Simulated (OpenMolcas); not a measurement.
# Multiconfigurational calculation for Cu³⁺

- system: Cu³⁺, among 6 point charges of −2 e at 1.86 Å, tetragonal octahedron (D4h), axial distortion 0.88, whose field is part of the energies.
- method: state-averaged CASSCF, active space 8 electrons in the shell 3d, basis ANO-RCC-VDZP, DKH2 scalar Hamiltonian, spin-orbit coupling by RASSI with atomic mean-field integrals (OpenMolcas)

**Summary**

```
                                 quantity                                                                 value
                                  outcome                                                             converged
      energy of the lowest spin-free term                                                   −1661.65737 hartree
    energy of the lowest spin-orbit level                                                   −1661.65920 hartree
largest spread among components of a term                                                              0.0 cm⁻¹
                                 hardware  1 thread of Arm Neoverse V1, 24 GiB of memory available, shared host
                                wall time                                                                 5.8 s
                              peak memory                                                              0.35 GiB
```

**Remarks**

Without dynamic correlation the splittings between terms come out too large, often by 20 to 50 %. To bear in mind: point charges lack covalency, field too small at true ligand charges.

**The input**
```
&GATEWAY
Coord
1

Cu 0.0 0.0 0.0
Basis=ANO-RCC-VDZP
Group=XYZ
NoMove
AngMom=0.0 0.0 0.0
AMFI
XField
3 Angstrom 0
1.860000 0.000000 0.000000 -2.000000
0.000000 1.860000 0.000000 -2.000000
0.000000 0.000000 1.636800 -2.000000
&SEWARD
&RASSCF
FileOrb=start.orb
Symmetry=1
Spin=3
nActEl=8 0 0
Inactive=3 6
Ras2=5 0
CIRoot=10 10 1
SDav=10
CIMx=300
Iter=120 100
PrWF=0.3
OrbListing=Nothing
MaxOrb=0
>>> COPY $Project.JobIph JOB001
&RASSCF
FileOrb=start.orb
Symmetry=1
Spin=1
nActEl=8 0 0
Inactive=3 6
Ras2=5 0
CIRoot=15 15 1
SDav=15
CIMx=300
Iter=120 100
PrWF=0.3
OrbListing=Nothing
MaxOrb=0
>>> COPY $Project.JobIph JOB002
&RASSI
NrOfJobIphs=2 10 15
1 2 3 4 5 6 7 8 9 10
1 2 3 4 5 6 7 8 9 10 11 12 13 14 15
IphNames
JOB001
JOB002
EJob
SpinOrbit
DIPRint=1.0
SOCoupling=1000.0
Subsets=2
Property=9
'ANGMOM' 1 'ANGMOM' 2 'ANGMOM' 3 'MLTPL  1' 1 'MLTPL  1' 2 'MLTPL  1' 3
'AMFI' 1 'AMFI' 2 'AMFI' 3
SOProperty=3
'ANGMOM' 1 'ANGMOM' 2 'ANGMOM' 3
```

The file start.orb holds starting orbitals from an earlier step. A driver script formed the levels outside the program, from RASSI's spin-orbit matrix and the active-space energies, averaged over the components of each term or state.

Run as:
```bash
OMP_NUM_THREADS=1 MOLCAS_MEM=1689 MOLCAS_PROJECT=a pymolcas a.inp > a.log  # once for each step of the input, in one work folder
```

**The program's output (extracts)**
```
--- SEWARD ---
Basis set label: CU.ANO-RCC...5S4P2D1F.

      Electronic valence basis set:
      ------------------
      Associated Effective Charge  29.000000 au
      Associated Actual Charge     29.000000 au
      Nuclear Model: Point charge

      Shell  nPrim  nBasis  Cartesian Spherical Contaminant
         s      21       5        X
         p      15       4        X
         d      10       2                 X
         f       6       1                 X
                  Relativistic Douglas-Kroll-Hess integrals:
                    - DKH order of Hamiltonian: 2
                    - DKH order of Properties : 0
                  Atomic mean-field integrals
--- RASSCF ---
Wave function specifications:
      -----------------------------

      Number of closed shell electrons          18
      Number of electrons in active shells       8
      Max number of holes in RAS1 space          0
      Max nr of electrons in RAS3 space          0
      Number of inactive orbitals                9
      Number of active orbitals                  5
      Number of secondary orbitals              20
      Spin quantum number                      1.0
      State symmetry                             1
Orbital specifications:
      -----------------------

      Symmetry species                           1   2
                                                ag  au
      Frozen orbitals                            0   0
      Inactive orbitals                          3   6
      Active orbitals                            5   0
      RAS1 orbitals                              0   0
      RAS2 orbitals                              5   0
      RAS3 orbitals                              0   0
      Secondary orbitals                         7  13
      Deleted orbitals                           0   0
      Number of basis functions                 15  19
      Number of CSFs                            10
      Number of root(s) required                10
      Iter CI   SX   CI       RASSCF       Energy    max ROT     max BLB   max BLB  Level Ln srch  Step   QN
          iter iter root      energy       change     param      element    value   shift minimum  type update
 Nr of preliminary CI iterations:   1
      Total energies have been shifted. Add                -1000.00 au
        1   1    7    0  -661.19563446    0.00E+00  -1.58E-01*   6  13 1  8.18E-01*  0.00   0.00    SX    NO
        2   1    8    0  -661.49147822   -2.96E-01*  7.33E-02    4  10 2  4.84E-01*  0.46   0.00    SX    NO
        3   1    7    0  -661.56933902   -7.79E-02* -4.55E-02    6  12 2 -2.21E-01*  0.11   0.00    SX    NO
        4   1    7    0  -661.58422793   -1.49E-02*  3.31E-02    4  10 2  1.62E-01*  0.32   0.00    SX    NO
        5   1    7    0  -661.59409855   -9.87E-03*  1.27E-02    6  12 2 -1.11E-01*  0.17   0.60    QN   YES
        6   1    6    0  -661.60176092   -7.66E-03*  3.60E-03    6  12 2 -4.05E-03*  0.23   1.02    QN   YES
        7   1    6    0  -661.60178022   -1.93E-05*  2.53E-03    6  10 1 -1.54E-03*  0.23   1.71    LS   YES
        8   1    6    0  -661.60178420   -3.98E-06*  1.73E-03    4  10 2  2.17E-03*  0.23   1.01    QN   YES
        9   1    6    0  -661.60178739   -3.18E-06*  7.61E-04    4  10 2  7.51E-04*  0.23   1.44    LS   YES
       10   1    5    0  -661.60178772   -3.29E-07* -5.80E-05    4  11 1  2.02E-04*  0.23   1.00    QN   YES
       11   1    5    0  -661.60178776   -4.18E-08* -2.83E-05    4  11 1  5.08E-05   0.23   1.34    QN   YES
       12   1    4    0  -661.60178776   -3.23E-09  -3.07E-06    5  11 2 -4.73E-06   0.23   1.03    QN   YES
      Convergence after 12 iterations
       13   1    4    0  -661.60178776   -2.86E-11  -3.07E-06    4  10 2 -1.22E-06   0.23   1.03    QN   YES
      Natural orbitals and occupation numbers for root  1
      sym 1:   2.000000   2.000000   1.000000   2.000000   1.000000
      Natural orbitals and occupation numbers for root  2
      sym 1:   1.000000   2.000000   1.000000   2.000000   2.000000
      Natural orbitals and occupation numbers for root  3
      sym 1:   2.000000   1.838604   1.161396   1.161396   1.838604
::    RASSCF root number  1 Total energy:  -1661.65737447
::    RASSCF root number  2 Total energy:  -1661.63929844
::    RASSCF root number  3 Total energy:  -1661.63802584
::    RASSCF root number  4 Total energy:  -1661.63802584
::    RASSCF root number  5 Total energy:  -1661.62259593
::    RASSCF root number  6 Total energy:  -1661.61728279
::    RASSCF root number  7 Total energy:  -1661.61728279
::    RASSCF root number  8 Total energy:  -1661.53639508
::    RASSCF root number  9 Total energy:  -1661.53639508
::    RASSCF root number 10 Total energy:  -1661.51520139
--- RASSCF ---
Wave function specifications:
      -----------------------------

      Number of closed shell electrons          18
      Number of electrons in active shells       8
      Max number of holes in RAS1 space          0
      Max nr of electrons in RAS3 space          0
      Number of inactive orbitals                9
      Number of active orbitals                  5
      Number of secondary orbitals              20
      Spin quantum number                      0.0
      State symmetry                             1
Orbital specifications:
      -----------------------

      Symmetry species                           1   2
                                                ag  au
      Frozen orbitals                            0   0
      Inactive orbitals                          3   6
      Active orbitals                            5   0
      RAS1 orbitals                              0   0
      RAS2 orbitals                              5   0
      RAS3 orbitals                              0   0
      Secondary orbitals                         7  13
      Deleted orbitals                           0   0
      Number of basis functions                 15  19
      Number of CSFs                            15
      Number of root(s) required                15
      Iter CI   SX   CI       RASSCF       Energy    max ROT     max BLB   max BLB  Level Ln srch  Step   QN
          iter iter root      energy       change     param      element    value   shift minimum  type update
 Nr of preliminary CI iterations:   1
      Total energies have been shifted. Add                -1000.00 au
        1   1    7    0  -661.50533469    0.00E+00  -2.32E-03    6  13 1 -9.65E-03*  0.22   0.00    SX    NO
        2   1    7    0  -661.50543391   -9.92E-05*  1.28E-03    6  12 2 -1.04E-02*  0.21   0.00    SX    NO
        3   1    7    0  -661.50545785   -2.39E-05* -9.94E-04    5  10 2  5.69E-03*  0.21   0.00    SX    NO
        4   1    6    0  -661.50546971   -1.19E-05*  7.26E-04    6  12 2 -4.55E-03*  0.21   0.00    SX    NO
        5   1    6    0  -661.50547589   -6.18E-06*  3.05E-04    5  10 2  3.23E-03*  0.21   0.58    LS   YES
        6   1    5    0  -661.50548286   -6.97E-06* -2.04E-04    6  10 1 -1.39E-04*  0.21   1.00    QN   YES
        7   1    5    0  -661.50548295   -8.60E-08* -3.06E-04    6  10 1 -8.52E-05   0.21   2.50    LS   YES
        8   1    5    0  -661.50548300   -5.11E-08* -2.07E-05    4  11 2  3.07E-05   0.21   1.05    QN   YES
        9   1    4    0  -661.50548300   -1.12E-09  -1.67E-06    4  11 2  8.07E-06   0.21   1.21    QN   YES
      Convergence after  9 iterations
       10   1    4    0  -661.50548300   -4.37E-11  -1.67E-06    6   9 1 -2.40E-07   0.21   1.21    QN   YES
      Natural orbitals and occupation numbers for root  1
      sym 1:   1.996519   1.828653   0.568788   1.996519   1.609520
      Natural orbitals and occupation numbers for root  2
      sym 1:   2.000000   1.807488   1.192512   1.807488   1.192512
      Natural orbitals and occupation numbers for root  3
      sym 1:   1.300161   1.699839   1.300161   1.699839   2.000000
::    RASSCF root number  1 Total energy:  -1661.56610195
::    RASSCF root number  2 Total energy:  -1661.56493285
::    RASSCF root number  3 Total energy:  -1661.55240905
::    RASSCF root number  4 Total energy:  -1661.54672623
::    RASSCF root number  5 Total energy:  -1661.54672623
::    RASSCF root number  6 Total energy:  -1661.51583838
::    RASSCF root number  7 Total energy:  -1661.51583838
::    RASSCF root number  8 Total energy:  -1661.51434350
::    RASSCF root number  9 Total energy:  -1661.50540246
::    RASSCF root number 10 Total energy:  -1661.50161694
::    RASSCF root number 11 Total energy:  -1661.48855654
::    RASSCF root number 12 Total energy:  -1661.48855654
::    RASSCF root number 13 Total energy:  -1661.48388154
::    RASSCF root number 14 Total energy:  -1661.48092970
::    RASSCF root number 15 Total energy:  -1661.31038471
--- RASSI ---
SPIN-FREE ENERGIES:
  (Shifted by EMIN (a.u.) =      -1661.6573744659)

 SF State       Relative EMIN(au)   Rel lowest level(eV)    D:o, cm**(-1)      L_eff

     1             0.0000000000        0.0000000000              0.0000         3.0
     2             0.0180760239        0.4918736691           3967.2287         3.0
     3             0.0193486263        0.5265029422           4246.5326         3.0
     4             0.0193486263        0.5265029422           4246.5326         3.0
     5             0.0347785373        0.9463722107           7633.0066         3.0
     6             0.0400916754        1.0909500647           8799.1057         3.0
     7             0.0400916754        1.0909500647           8799.1057         3.0
    11             0.0912725135        2.4836516187          20032.0013         2.6
    12             0.0924416133        2.5154644446          20288.5890         2.2
    13             0.1049654132        2.8562544022          23037.2454         2.0
    14             0.1106482398        3.0108919913          24284.4816         2.4
    15             0.1106482398        3.0108919913          24284.4816         2.4
     8             0.1209793897        3.2920169011          26551.9070         1.1
     9             0.1209793897        3.2920169011          26551.9070         1.1
    16             0.1415360874        3.8513931419          31063.5806         3.8
    17             0.1415360874        3.8513931419          31063.5806         3.8
    10             0.1421730798        3.8687265888          31203.3843         1.0
    18             0.1430309651        3.8920708376          31391.6683         3.7
    19             0.1519720024        4.1353688553          33353.9992         3.9
    20             0.1557575244        4.2383781577          34184.8253         4.0
    21             0.1688179293        4.5937698792          37051.2528         3.9
    22             0.1688179293        4.5937698792          37051.2528         3.9
    23             0.1734929271        4.7209830506          38077.2962         4.0
    24             0.1764447699        4.8013067847          38725.1508         3.9
    25             0.3469897594        9.4420723662          76155.4495         0.1
     Dipole printing threshold changed to   1.00000000E+00
Eigenvalues of complex Hamiltonian:
   -----------------------------------
  (Shifted by EMIN (a.u.) =      -1661.6573744659)

 SO State       Relative EMIN(au)   Rel lowest level(eV)    D:o, cm**(-1)     J-value

     1            -0.0018254082        0.0000000000              0.0000         3.1
     2            -0.0017872172        0.0010392301              8.3820         2.7
     3            -0.0017872172        0.0010392301              8.3820         2.7
     4             0.0136388061        0.4208027102           3394.0027         3.4
     5             0.0152734553        0.4652837810           3752.7668         3.4
     6             0.0152734553        0.4652837810           3752.7668         3.4
     7             0.0173142949        0.5208178563           4200.6793         3.4
     8             0.0190760145        0.5687566879           4587.3321         2.5
     9             0.0202493557        0.6006849294           4844.8507         2.7
    10             0.0212200738        0.6270995143           5057.8987         2.3
    11             0.0213794372        0.6314360130           5092.8749         2.5
    12             0.0213794372        0.6314360130           5092.8749         2.5
    13             0.0327358461        0.9404596425           7585.3186         2.3
    14             0.0348494545        0.9979738559           8049.2020         1.9
    15             0.0356462361        1.0196553867           8224.0753         2.7
    16             0.0356462361        1.0196553867           8224.0753         2.7
    17             0.0388593969        1.1070899483           8929.2826         2.1
    18             0.0410462595        1.1665975109           9409.2435         1.7
    19             0.0410462595        1.1665975109           9409.2435         1.7
    20             0.0456308344        1.2913501485          10415.4414         1.3
    21             0.0456698571        1.2924120114          10424.0059         1.6
    22             0.0914044501        2.5369136842          20461.5888         2.5
    23             0.0924282447        2.5647725549          20686.2857         1.3
    24             0.1030345324        2.8533843462          23014.0968         1.1
    25             0.1087503014        3.0089183455          24268.5631         2.1
    26             0.1087503014        3.0089183453          24268.5631         2.1
    27             0.1199424084        3.3134710899          26724.9467         1.1
    28             0.1214105943        3.3534224641          27047.1762         1.1
    29             0.1224468339        3.3816199803          27274.6045         1.7
    30             0.1224468339        3.3816199805          27274.6045         1.7
    31             0.1225854453        3.3853917878          27305.0262         1.4
    32             0.1230707783        3.3985983730          27411.5445         1.1
    33             0.1404877006        3.8725369730          31234.1171         2.5
    34             0.1409415465        3.8848867478          31333.7248         3.0
    35             0.1409415465        3.8848867475          31333.7248         3.0
    36             0.1437734979        3.9619480733          31955.2663         2.3
    37             0.1437734980        3.9619480737          31955.2663         2.3
    38             0.1454833995        4.0084768657          32330.5463         2.8
    39             0.1521695242        4.1904155865          33797.9810         3.4
    40             0.1558975996        4.2918616856          34616.1990         3.5
    41             0.1689792383        4.6478312092          37487.2868         2.9
Weights of the five most important spin-orbit-free states for each spin-orbit state.

 SO State  Total energy (au)           Spin-free states, spin, and weights
 -------------------------------------------------------------------------------------------------------
    1        -0.001825       1 1.0  0.9236    4 1.0  0.0373    3 1.0  0.0373   13 0.0  0.0005   20 0.0  0.0004
    2        -0.001787       1 1.0  0.9297    2 1.0  0.0385    4 1.0  0.0157    3 1.0  0.0120    6 1.0  0.0027
    3        -0.001787       1 1.0  0.9297    2 1.0  0.0385    3 1.0  0.0157    4 1.0  0.0120    7 1.0  0.0027
    4         0.013639       2 1.0  0.5242    3 1.0  0.2242    4 1.0  0.2242    6 1.0  0.0130    7 1.0  0.0130
    5         0.015273       2 1.0  0.4930    4 1.0  0.3718    3 1.0  0.0865    5 1.0  0.0348    7 1.0  0.0067
    6         0.015273       2 1.0  0.4930    3 1.0  0.3718    4 1.0  0.0865    5 1.0  0.0348    6 1.0  0.0067
    7         0.017314       4 1.0  0.4298    3 1.0  0.4298    5 1.0  0.1291   11 0.0  0.0043    7 1.0  0.0035
    8         0.019076       4 1.0  0.4574    3 1.0  0.4574    1 1.0  0.0719    6 1.0  0.0054    7 1.0  0.0054
    9         0.020249       3 1.0  0.4849    4 1.0  0.4849    6 1.0  0.0151    7 1.0  0.0151   23 0.0  0.0002
   10         0.021220       2 1.0  0.4500    3 1.0  0.2731    4 1.0  0.2731    7 1.0  0.0014    6 1.0  0.0014
   11         0.021379       2 1.0  0.4451    4 1.0  0.3805    1 1.0  0.0665    5 1.0  0.0511    3 1.0  0.0475
   12         0.021379       2 1.0  0.4451    3 1.0  0.3805    1 1.0  0.0665    5 1.0  0.0511    4 1.0  0.0475
```

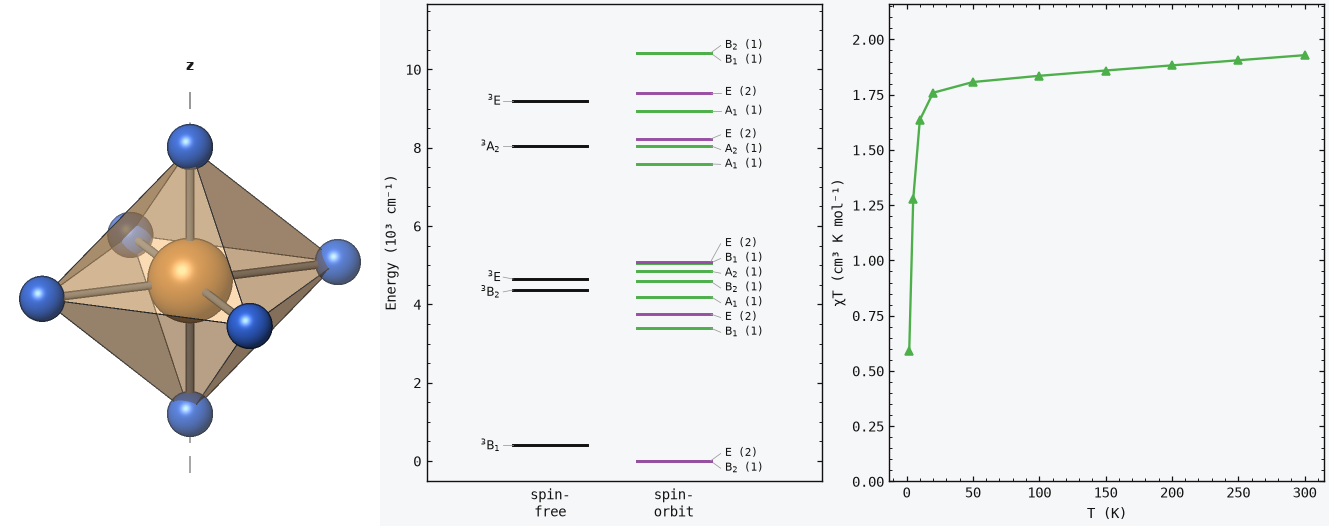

**Figure 1.** Cu³⁺ (3d⁸) among 6 point charges of −2 e at 1.86 Å, arranged as: tetragonal octahedron (D4h), axial distortion 0.88, with its levels and susceptibility. Labels give the representation in O, Td, D4 or D3 as the site allows (double group for half-integer spin) where it could be assigned and, in brackets, the degeneracy; spin-free states, where drawn, share the zero of the spin-orbit levels. Powder susceptibility by Van Vleck's formula. The ground level is B₂, non-degenerate, 100 % from states of spin multiplicity 3. The next level lies at 8.4 cm⁻¹ (E). The lowest spin-free state is ³B₁, from the free-ion F term; of the same spin there follow at 3,970 cm⁻¹ (³B₂), 4,250 cm⁻¹ (³E) and 7,630 cm⁻¹ (³A₂) above it. χT is 0.589 cm³ K mol⁻¹ at 2 K and 1.93 at 300 K, an effective moment of 3.93 μB.
